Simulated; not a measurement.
# Molecular dynamics of CH5O2Si (part 1 of 2)

The run: molecular dynamics of CH5O2Si, multiplicity 2. Method and program: UKS revPBE-d3bjatm/def2-SVP.

The geometry comes from this level: PBE0-D4/def2-TZVP.

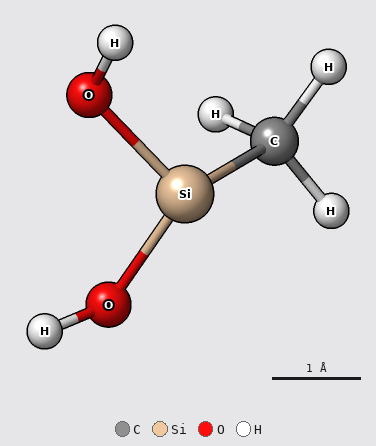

*The starting structure (ball-and-stick view, seen at a tilt).*

**Results in brief**

- outcome: finished
- mean temperature over the second half: 6610 K
- trajectory: 50 steps, 100 fs
- ensemble: nve
- temperature in the input: 700 K
- time step: 2 fs
- potential energy (last step): −13077.7999 eV
- mean-field energy (last step): −13077.4246 eV
- dispersion energy (last step): −0.3754 eV
- ⟨S²⟩ (last step): 0.750
- SCF solution under orbital rotations (last step): stable
- largest force (length of the vector) (last step): 5.610 eV/Å
- dipole moment (last step): 2.54 D
- hardware: 4 threads of Arm Neoverse V2, 23 GiB of memory available, shared host
- wall time: 47 s (CPU time 2.9 min)
- peak memory: 0.4 GiB

So short a trajectory is not equilibrated. The integration failed: the conserved energy drifts or the temperature runs away, so the later frames and the averages aren't results; the time step is too long for this system.

**Input file**
```yaml
crystal:
  periodic: [false, false, false]
  atoms:
    - {symbol: C, position_ang: [-0.744216, 0.489581, -0.962922]}
    - {symbol: Si, position_ang: [0.678049, 0.059085, 0.166735]}
    - {symbol: O, position_ang: [0.996538, -1.529568, -0.123242]}
    - {symbol: O, position_ang: [0.273750, 0.178711, 1.769616]}
    - {symbol: H, position_ang: [-0.468242, 0.323008, -2.005819]}
    - {symbol: H, position_ang: [-1.039727, 1.533439, -0.843260]}
    - {symbol: H, position_ang: [-1.597662, -0.150289, -0.717788]}
    - {symbol: H, position_ang: [1.561691, -1.976189, 0.509823]}
    - {symbol: H, position_ang: [0.428322, 1.025823, 2.189859]}
basis:
  gaussian: {orbitals: def2-SVP}
magnetization: {spin_polarized: true, initial_magnetization: 1}
hamiltonian: {xc: {name: revPBE}, dispersion: d3bjatm}
md: {timestep: 2 fs, n_steps: 50, ensemble: nve, temperature: 700, initial_velocities: maxwell_boltzmann, seed: 852}
```

Command:
```bash
dft run in.yaml --threads 4 --pin off --events-out ev --progress --plain --max-ram 10444MiB
```

**Output**
```
Functional definition: revPBE
  name "revPBE"
  cite "Zhang & Yang, Phys. Rev. Lett. 80, 890 (1998) doi:10.1103/PhysRevLett.80.890"
  cite "Perdew, Burke & Ernzerhof, Phys. Rev. Lett. 77, 3865 (1996) doi:10.1103/PhysRevLett.77.3865"
  parameter kappa = 1.245
  parameter beta = 0.06672455060314922
  exchange = pbe_x(kappa = kappa, mu = beta*pi^2/3)
  correlation = pbe_c(beta = beta)
930 factors; their error is unknown
mean field evaluation 1: about -13066.8444 eV, gradient 6.1e1 eV
mean field evaluation 2: about -13027.5855 eV, gradient 1.1e2 eV
mean field evaluation 4: about -13081.2180 eV, gradient 7.8e0 eV
mean field evaluation 8: about -13081.5042 eV, gradient 2.5e-1 eV
mean field evaluation 16: about -13081.4547 eV, gradient 5.6e-5 eV
mean field -13081.45472181 eV, -480.7345940979 hartree, gradient 5.6e-5 eV, S^2 0.751405; 0 other end points of the search recorded, 0 dependent functions left out
the calculation of the forces begins
reference -13081.45476330 eV, -480.7345956228 hartree; 21, 20 occupied and 64, 65 virtual orbitals, 930 factors
md step     0: t =     0.00 fs  T =   700.0 K  F+E_penalty+E_count = -13081.85953060 eV  E_kin = 0.633374 eV  conserved = -13081.22615660 eV  (29 SCF iters)
these checks for a lower state are left out or cut short: starts, cluster_reference, orbital_swaps, neighbouring_geometries, increment
930 factors; their error is unknown
mean field -13081.03851119 eV, -480.7192986400 hartree, gradient 2.3e-5 eV, S^2 0.751414; 0 other end points of the search recorded, 0 dependent functions left out
the calculation of the forces begins
reference -13081.03855266 eV, -480.7193001640 hartree; 21, 20 occupied and 64, 65 virtual orbitals, 930 factors
md step     1: t =     2.00 fs  T =   477.1 K  F+E_penalty+E_count = -13081.44346559 eV  E_kin = 0.431692 eV  conserved = -13081.01177339 eV  (30 SCF iters, 5 dispersion substeps)
[... from here on the SCF iterations and repeated set-up lines of each step are left out, up to the last step ...]
md step     2: t =     4.00 fs  T =   645.4 K  F+E_penalty+E_count = -13081.72742675 eV  E_kin = 0.583986 eV  conserved = -13081.14344077 eV  (31 SCF iters, 5 dispersion substeps)
md step     3: t =     6.00 fs  T =   348.5 K  F+E_penalty+E_count = -13081.37228556 eV  E_kin = 0.315309 eV  conserved = -13081.05697640 eV  (31 SCF iters, 5 dispersion substeps)
md step     4: t =     8.00 fs  T =   352.7 K  F+E_penalty+E_count = -13081.43679101 eV  E_kin = 0.319165 eV  conserved = -13081.11762611 eV  (30 SCF iters, 5 dispersion substeps)
md step     5: t =    10.00 fs  T =   455.1 K  F+E_penalty+E_count = -13081.48513430 eV  E_kin = 0.411817 eV  conserved = -13081.07331739 eV  (31 SCF iters, 5 dispersion substeps)
md step     6: t =    12.00 fs  T =   340.9 K  F+E_penalty+E_count = -13081.27067949 eV  E_kin = 0.308428 eV  conserved = -13080.96225135 eV  (33 SCF iters, 5 dispersion substeps)
md step     7: t =    14.00 fs  T =   431.3 K  F+E_penalty+E_count = -13081.46418553 eV  E_kin = 0.390210 eV  conserved = -13081.07397584 eV  (30 SCF iters, 5 dispersion substeps)
md step     8: t =    16.00 fs  T =   432.0 K  F+E_penalty+E_count = -13081.49094350 eV  E_kin = 0.390926 eV  conserved = -13081.10001723 eV  (31 SCF iters, 5 dispersion substeps)
md step     9: t =    18.00 fs  T =   300.7 K  F+E_penalty+E_count = -13081.16562192 eV  E_kin = 0.272053 eV  conserved = -13080.89356873 eV  (31 SCF iters, 5 dispersion substeps)
md step    10: t =    20.00 fs  T =   664.6 K  F+E_penalty+E_count = -13081.53053173 eV  E_kin = 0.601314 eV  conserved = -13080.92921767 eV  (31 SCF iters, 5 dispersion substeps)
md step    11: t =    22.00 fs  T =   363.3 K  F+E_penalty+E_count = -13081.16337505 eV  E_kin = 0.328739 eV  conserved = -13080.83463569 eV  (31 SCF iters, 5 dispersion substeps)
md step    12: t =    24.00 fs  T =   737.2 K  F+E_penalty+E_count = -13081.70444371 eV  E_kin = 0.667007 eV  conserved = -13081.03743714 eV  (31 SCF iters, 5 dispersion substeps)
md step    13: t =    26.00 fs  T =   512.1 K  F+E_penalty+E_count = -13081.05056640 eV  E_kin = 0.463404 eV  conserved = -13080.58716284 eV  (33 SCF iters, 5 dispersion substeps)
md step    14: t =    28.00 fs  T =   764.0 K  F+E_penalty+E_count = -13081.12941499 eV  E_kin = 0.691317 eV  conserved = -13080.43809823 eV  (38 SCF iters, 5 dispersion substeps)
md step    15: t =    30.00 fs  T =   358.3 K  F+E_penalty+E_count = -13080.73194217 eV  E_kin = 0.324200 eV  conserved = -13080.40774172 eV  (33 SCF iters, 5 dispersion substeps)
md step    16: t =    32.00 fs  T =   753.5 K  F+E_penalty+E_count = -13081.16750870 eV  E_kin = 0.681761 eV  conserved = -13080.48574778 eV  (32 SCF iters, 5 dispersion substeps)
md step    17: t =    34.00 fs  T =   271.0 K  F+E_penalty+E_count = -13080.83506021 eV  E_kin = 0.245249 eV  conserved = -13080.58981168 eV  (37 SCF iters, 5 dispersion substeps)
md step    18: t =    36.00 fs  T =   597.2 K  F+E_penalty+E_count = -13081.56033448 eV  E_kin = 0.540377 eV  conserved = -13081.01995755 eV  (30 SCF iters, 5 dispersion substeps)
md step    19: t =    38.00 fs  T =   243.0 K  F+E_penalty+E_count = -13081.08736597 eV  E_kin = 0.219911 eV  conserved = -13080.86745546 eV  (32 SCF iters, 5 dispersion substeps)
md step    20: t =    40.00 fs  T =   524.2 K  F+E_penalty+E_count = -13081.39066971 eV  E_kin = 0.474336 eV  conserved = -13080.91633388 eV  (32 SCF iters, 5 dispersion substeps)
md step    21: t =    42.00 fs  T =   512.8 K  F+E_penalty+E_count = -13081.47979218 eV  E_kin = 0.464030 eV  conserved = -13081.01576254 eV  (33 SCF iters, 5 dispersion substeps)
md step    22: t =    44.00 fs  T =   464.8 K  F+E_penalty+E_count = -13081.46204910 eV  E_kin = 0.420595 eV  conserved = -13081.04145441 eV  (30 SCF iters, 5 dispersion substeps)
md step    23: t =    46.00 fs  T =   565.3 K  F+E_penalty+E_count = -13081.54683702 eV  E_kin = 0.511537 eV  conserved = -13081.03530049 eV  (33 SCF iters, 5 dispersion substeps)
md step    24: t =    48.00 fs  T =   389.7 K  F+E_penalty+E_count = -13081.34801743 eV  E_kin = 0.352592 eV  conserved = -13080.99542543 eV  (31 SCF iters, 5 dispersion substeps)
md step    25: t =    50.00 fs  T =   339.5 K  F+E_penalty+E_count = -13081.35288001 eV  E_kin = 0.307187 eV  conserved = -13081.04569275 eV  (32 SCF iters, 5 dispersion substeps)
md step    26: t =    52.00 fs  T =   443.0 K  F+E_penalty+E_count = -13081.52754213 eV  E_kin = 0.400805 eV  conserved = -13081.12673702 eV  (31 SCF iters, 5 dispersion substeps)
md step    27: t =    54.00 fs  T =   262.8 K  F+E_penalty+E_count = -13081.18030748 eV  E_kin = 0.237809 eV  conserved = -13080.94249832 eV  (33 SCF iters, 5 dispersion substeps)
md step    28: t =    56.00 fs  T =   474.9 K  F+E_penalty+E_count = -13081.50076276 eV  E_kin = 0.429710 eV  conserved = -13081.07105226 eV  (30 SCF iters, 5 dispersion substeps)
md step    29: t =    58.00 fs  T =   414.5 K  F+E_penalty+E_count = -13081.45770843 eV  E_kin = 0.375034 eV  conserved = -13081.08267474 eV  (31 SCF iters, 5 dispersion substeps)
md step    30: t =    60.00 fs  T =   380.0 K  F+E_penalty+E_count = -13081.35790554 eV  E_kin = 0.343829 eV  conserved = -13081.01407622 eV  (32 SCF iters, 5 dispersion substeps)
md step    31: t =    62.00 fs  T =   593.0 K  F+E_penalty+E_count = -13081.55485208 eV  E_kin = 0.536526 eV  conserved = -13081.01832649 eV  (30 SCF iters, 5 dispersion substeps)
md step    32: t =    64.00 fs  T =   355.5 K  F+E_penalty+E_count = -13081.24302645 eV  E_kin = 0.321628 eV  conserved = -13080.92139889 eV  (32 SCF iters, 5 dispersion substeps)
md step    33: t =    66.00 fs  T =   575.0 K  F+E_penalty+E_count = -13081.65265877 eV  E_kin = 0.520234 eV  conserved = -13081.13242471 eV  (31 SCF iters, 5 dispersion substeps)
md step    34: t =    68.00 fs  T =   454.3 K  F+E_penalty+E_count = -13081.24984460 eV  E_kin = 0.411061 eV  conserved = -13080.83878380 eV  (31 SCF iters, 5 dispersion substeps)
md step    35: t =    70.00 fs  T =   632.0 K  F+E_penalty+E_count = -13081.34570479 eV  E_kin = 0.571825 eV  conserved = -13080.77388026 eV  (37 SCF iters, 5 dispersion substeps)
md step    36: t =    72.00 fs  T =   483.3 K  F+E_penalty+E_count = -13081.17368467 eV  E_kin = 0.437280 eV  conserved = -13080.73640451 eV  (31 SCF iters, 5 dispersion substeps)
md step    37: t =    74.00 fs  T =   773.2 K  F+E_penalty+E_count = -13081.56126919 eV  E_kin = 0.699594 eV  conserved = -13080.86167474 eV  (30 SCF iters, 5 dispersion substeps)
md step    38: t =    76.00 fs  T =   444.1 K  F+E_penalty+E_count = -13080.69645496 eV  E_kin = 0.401808 eV  conserved = -13080.29464652 eV  (37 SCF iters, 5 dispersion substeps)
md step    39: t =    78.00 fs  T =  1214.9 K  F+E_penalty+E_count = -13080.95491711 eV  E_kin = 1.099243 eV  conserved = -13079.85567437 eV  (37 SCF iters, 5 dispersion substeps)
md step    40: t =    80.00 fs  T =   334.6 K  F+E_penalty+E_count = -13080.09653708 eV  E_kin = 0.302793 eV  conserved = -13079.79374371 eV  (35 SCF iters, 5 dispersion substeps)
md step    41: t =    82.00 fs  T =   825.7 K  F+E_penalty+E_count = -13080.56042666 eV  E_kin = 0.747108 eV  conserved = -13079.81331840 eV  (33 SCF iters, 5 dispersion substeps)
md step    42: t =    84.00 fs  T =  1426.9 K  F+E_penalty+E_count = -13081.61272560 eV  E_kin = 1.291104 eV  conserved = -13080.32162131 eV  (36 SCF iters, 5 dispersion substeps)
md step    43: t =    86.00 fs  T =  4080.5 K  F+E_penalty+E_count = -13077.89978637 eV  E_kin = 3.692091 eV  conserved = -13074.20769555 eV  (35 SCF iters, 5 dispersion substeps)
md step    44: t =    88.00 fs  T = 22857.8 K  F+E_penalty+E_count = -13078.00157919 eV  E_kin = 20.682154 eV  conserved = -13057.31942539 eV  (93 SCF iters, 7 dispersion substeps)
md step    45: t =    90.00 fs  T = 22420.9 K  F+E_penalty+E_count = -13077.85891134 eV  E_kin = 20.286896 eV  conserved = -13057.57201558 eV  (56 SCF iters, 17 dispersion substeps)
md step    46: t =    92.00 fs  T = 22409.9 K  F+E_penalty+E_count = -13077.84048521 eV  E_kin = 20.276948 eV  conserved = -13057.56353689 eV  (61 SCF iters, 17 dispersion substeps)
md step    47: t =    94.00 fs  T = 22414.7 K  F+E_penalty+E_count = -13077.86483559 eV  E_kin = 20.281258 eV  conserved = -13057.58357730 eV  (41 SCF iters, 17 dispersion substeps)
md step    48: t =    96.00 fs  T = 22444.5 K  F+E_penalty+E_count = -13077.87079133 eV  E_kin = 20.308254 eV  conserved = -13057.56253734 eV  (37 SCF iters, 17 dispersion substeps)
md step    49: t =    98.00 fs  T = 22428.4 K  F+E_penalty+E_count = -13077.85874027 eV  E_kin = 20.293665 eV  conserved = -13057.56507513 eV  (36 SCF iters, 17 dispersion substeps)
these checks for a lower state are left out or cut short: starts, cluster_reference, orbital_swaps, neighbouring_geometries, increment
930 factors; their error is unknown
mean field -13077.42451305 eV, -480.5864866580 hartree, gradient 1.8e-5 eV, S^2 0.750000; 0 other end points of the search recorded, 0 dependent functions left out
the calculation of the forces begins
reference -13077.42457925 eV, -480.5864890908 hartree; 21, 20 occupied and 64, 65 virtual orbitals, 930 factors
930 factors; their error is unknown
mean field evaluation 448: about -13077.4245 eV, gradient 4.8e-4 eV
mean field -13077.42451305 eV, -480.5864866580 hartree, gradient 1.8e-5 eV, S^2 0.750000; 3 other end points of the search recorded, 0 dependent functions left out
the calculation of the forces begins
reference -13077.42457925 eV, -480.5864890908 hartree; 21, 20 occupied and 64, 65 virtual orbitals, 930 factors
md step    50: t =   100.00 fs  T = 22367.4 K  F+E_penalty+E_count = -13077.79987923 eV  E_kin = 20.238456 eV  conserved = -13057.56142284 eV  (53 SCF iters, 17 dispersion substeps)
```
